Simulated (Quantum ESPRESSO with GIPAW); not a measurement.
# CO₂: ¹³C shift tensor and powder pattern

CO₂ (space group R3̄c, No. 167). The magnetic shielding tensors come from a GIPAW calculation (PBEsol, Quantum ESPRESSO), after the atoms had been relaxed in the given cell. A straight line, fitted to 6 measured shifts of other solids with a scatter of 0.8 ppm, turns shielding into shift; the zero is tetramethylsilane. The plot shows what one of the C sites, C(1), would give in a powder that doesn't spin, from the shielding tensor alone; couplings to other nuclei are left out, and 8.7 ppm of broadening is added.

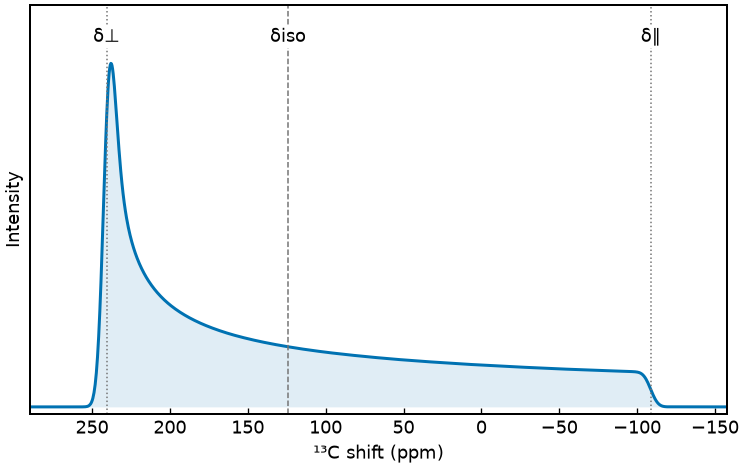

C(1) has two O at 1.17 Å. Two of the three principal shifts coincide, so the pattern has one high edge at δ⊥ = 240.6 ppm, where the field lies across the unique axis, and runs out at δ∥ = −108.8 ppm, where it lies along it. Far more crystallites have the axis across the field than along it, which is why the edge at δ⊥ is the high one. The span is 349.6 ppm and the skew 1.00; the mean of the three, 124.2 ppm, is where the line stands under fast magic-angle spinning. CO₂ is solid only when cold or compressed.

Measured cost of this study's runs, whether or not they are used above (PBEsol, CO2, 24 atoms, k-mesh 3×3×3, cutoff 55 Ry), all on 4 MPI ranks of Arm Neoverse V1, shared host:

| program | run | wall time |
| --- | --- | --- |
| Quantum ESPRESSO's pw.x | SCF | 8.7 min |
| Quantum ESPRESSO's gipaw.x | NMR shieldings | 21 min |

Each time is that of one step. Some steps read the files of earlier runs, which need not all be listed here.

[This study's Quantum ESPRESSO runs used a patched development version (8.0dev).]
